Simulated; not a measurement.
# Which axis? Three views of Rb₂GeF₆

Rb₂GeF₆, trigonal, space group P3̄m1 (No. 164), with a = 5.972 Å and c = 4.986 Å. The picture shows the structure after relaxing cell and atoms with PBE.

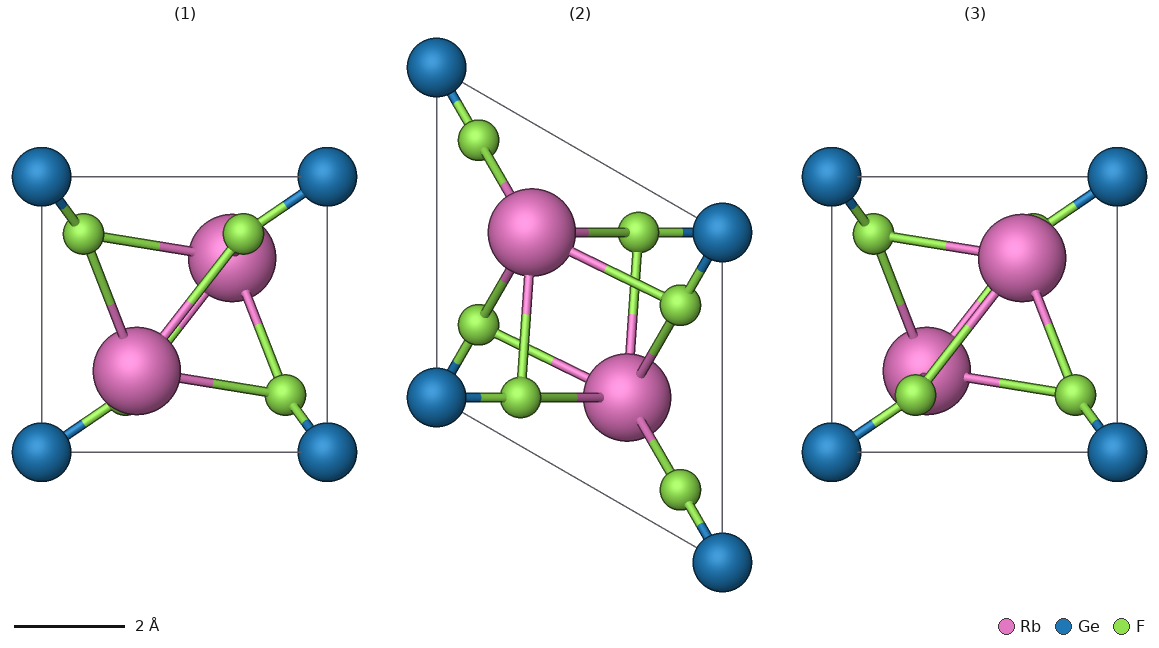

**Which panel looks down c?** Panel (2). Down c the outline of a hexagonal cell is a rhombus with angles of 60° and 120°, 5.97 Å on a side. The other two show rectangles of 5.17 by 4.99 Å, since a and b make an angle of 120° and so one of them is seen foreshortened.

Atoms that lie behind one another merge in such a view: the 16 balls drawn show at 10 places down a, 10 places down b and 12 places down c.

Whether Rb₂GeF₆ takes this structure at room conditions isn't tested here.

The run (cell relaxation, PBE, Rb2GeF6, 9 atoms, k-mesh 5×5×6, cutoff 420 eV) took 86 s on 1 thread of Intel Xeon Platinum 8488C (Sapphire Rapids), shared host.
